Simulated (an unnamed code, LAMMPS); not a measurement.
**What do other settings change for glassy 71GeO2-14Al2O3-14SrO (mol %) (66 atoms)?**

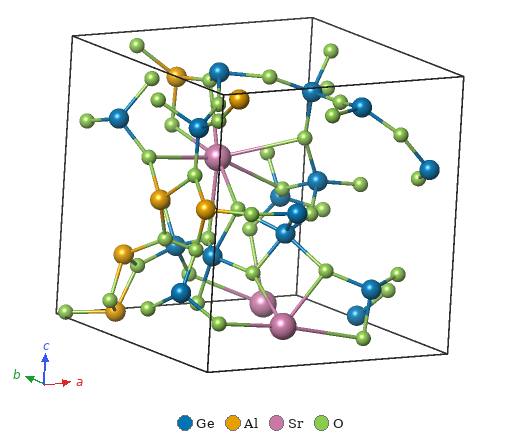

The cell (germanium blue, aluminium orange, strontium pink, oxygen green). Bonds to atoms that aren't drawn are left out. Some periodic images of atoms are drawn too.

Density of this cell: 3.78 g/cm³. The cell holds 66 atoms: 15 Ge, 6 Al, 3 Sr and 42 O. Its edges and angles: a = 9.866 Å, b = 9.866 Å, c = 9.866 Å, α = 90.0°, β = 90.0°, γ = 90.0°. 66 atoms (15 Ge, 6 Al, 3 Sr, 42 O) placed at random at 3.73 g/cm³, melted at 4000 K for 10 ps at fixed volume with the Morse and Coulomb pair potential with partial charges (Pedone, Malavasi, Menziani, Cormack and Segre, J. Phys. Chem. B 110, 11780 (2006)). Quenched from 4000 K to 300 K at 20 K/ps and fixed volume, held 10 ps at zero pressure.

Geometry: as in the input.

Reference run: Kohn-Sham DFT, PBE, PAW (set soft_2), plane waves (unnamed code), cutoff 420 eV, Γ point, fixed occupations.

- r.m.s. force component: 1.228 eV/Å
- pressure: 6.855 GPa
- gap (highest filled to lowest empty level): 1.396 eV
- SCF cycles: 9
- time: 4 s on 4 threads of AMD EPYC 9R45, shared host

Q: Estimate how much each variant changes the results, and its time and memory.
- functional HSE06
- functional r2SCAN (500 eV)
- functional LDA
- functional PBE0
- functional PBEsol
- functional B3LYP

Each row is set against the plane-wave reference (Kohn-Sham DFT, PBE, PAW (set soft_2), plane waves; r.m.s. force component 1.23 eV/Å). Times are for 4 threads of AMD EPYC 9R45, shared host. The reference's time includes grids, which some other runs skip.

| run | Δ force, r.m.s. (meV/Å) | share of r.m.s. force (%) | Δ pressure (GPa) | Δ gap (eV) | cycles | time | host memory (GiB) |
| --- | --- | --- | --- | --- | --- | --- | --- |
| reference | - | - | - | - | 9 | 4 s | 1.3 |
| functional HSE06 | 199 | 16.2 | -5.39 | 1.67 | 20 | 64 s | 2.7 |
| functional r2SCAN (500 eV) | 163 | 13.2 | -5.30 | 0.536 | 10 | 10 s | 2.5 |
| functional LDA | 198 | 16.1 | -8.01 | -0.105 | 11 | 3.7 s | 1.2 |
| functional PBE0 | 199 | 16.2 | -5.46 | 2.43 | 20 | 63 s | 2.7 |
| functional PBEsol | 94.2 | 7.67 | -3.75 | -0.0427 | 11 | 4.1 s | 1.3 |
| functional B3LYP | 146 | 11.9 | -2.82 | 1.94 | 18 | 55 s | 2.8 |

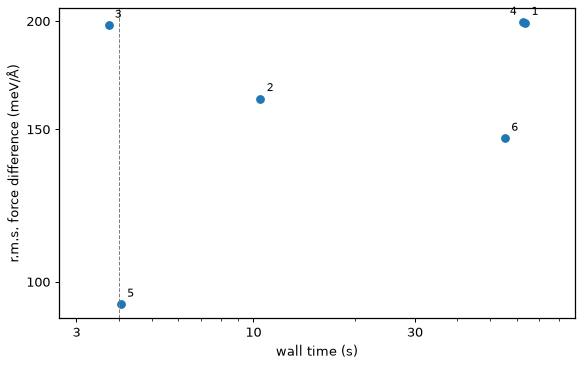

Force difference from the reference against wall time; the dashed line marks the reference's time. Points: 1 functional HSE06; 2 functional r2SCAN (500 eV); 3 functional LDA; 4 functional PBE0; 5 functional PBEsol; 6 functional B3LYP.

Among the changes of functional, dispersion, potentials or spin set against this reference, functional PBE0 moves the forces most, by 199 meV/Å r.m.s. (16 %). The gap changes by +1.67 eV with HSE06. 

[Hosts, paths, dates, database ids (printed as entryN), source tags and the programs' standing remarks are cut or masked in the printed files.]
